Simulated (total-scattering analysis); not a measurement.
# Partial pair functions of amorphous Ag₂₈Cu₂₄Au₄₈

The sample is amorphous Ag₂₈Cu₂₄Au₄₈ at 300 K, 1000 atoms in a periodic box. The method: classical molecular dynamics, EAM universal-3 functions (Foiles, Baskes and Daw, Phys. Rev. B 33, 7983 (1986)). The density is 14.29 g/cm³. All curves are averages over 8.0 ps. How it was made: 1000 atoms placed at random at 13.2 g/cm³, melted at 1830 K for 8 ps, cooled at 100 K/ps. So fast a quench leaves no time for crystals.

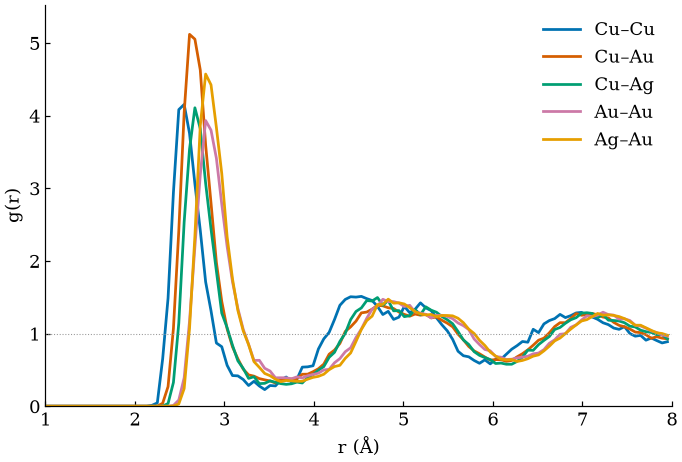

The Cu–Cu curve has its first peak at 2.54 Å and its first minimum at 3.48 Å. Counting up to there gives 2.35 Cu atoms around each Cu. g(r) doesn't fall to zero there (it stays at 0.27), so the count depends somewhat on where the shell is taken to end. Far out g(r) tends to 1, the average density: there is no long-range order. Ag–Ag is not drawn, to keep the plot readable. Where g is still large at the end of a shell, the count depends much on where that end is set.

```
pair a–b  first peak (Å)  end of the first shell (Å)  g there  b around a  a around b
   Cu–Cu            2.54                        3.48     0.27        2.35        2.35
   Cu–Au            2.64                        3.54     0.34        6.39        3.14
   Cu–Ag            2.68                        3.70     0.31        3.10        2.62
   Au–Au            2.81                        3.76     0.39        6.24        6.24
   Ag–Au            2.81                        3.72     0.34        6.59        3.84
   Ag–Ag            2.85                        3.70     0.29        3.97        3.97
```

Unless a measurement is named, the values are calculated.

Measured cost: 41 s on 1 thread of Arm Neoverse V1, shared host (LAMMPS, dynamics of 32233 steps in all, Cu237Ag281Au482, 1000 atoms).
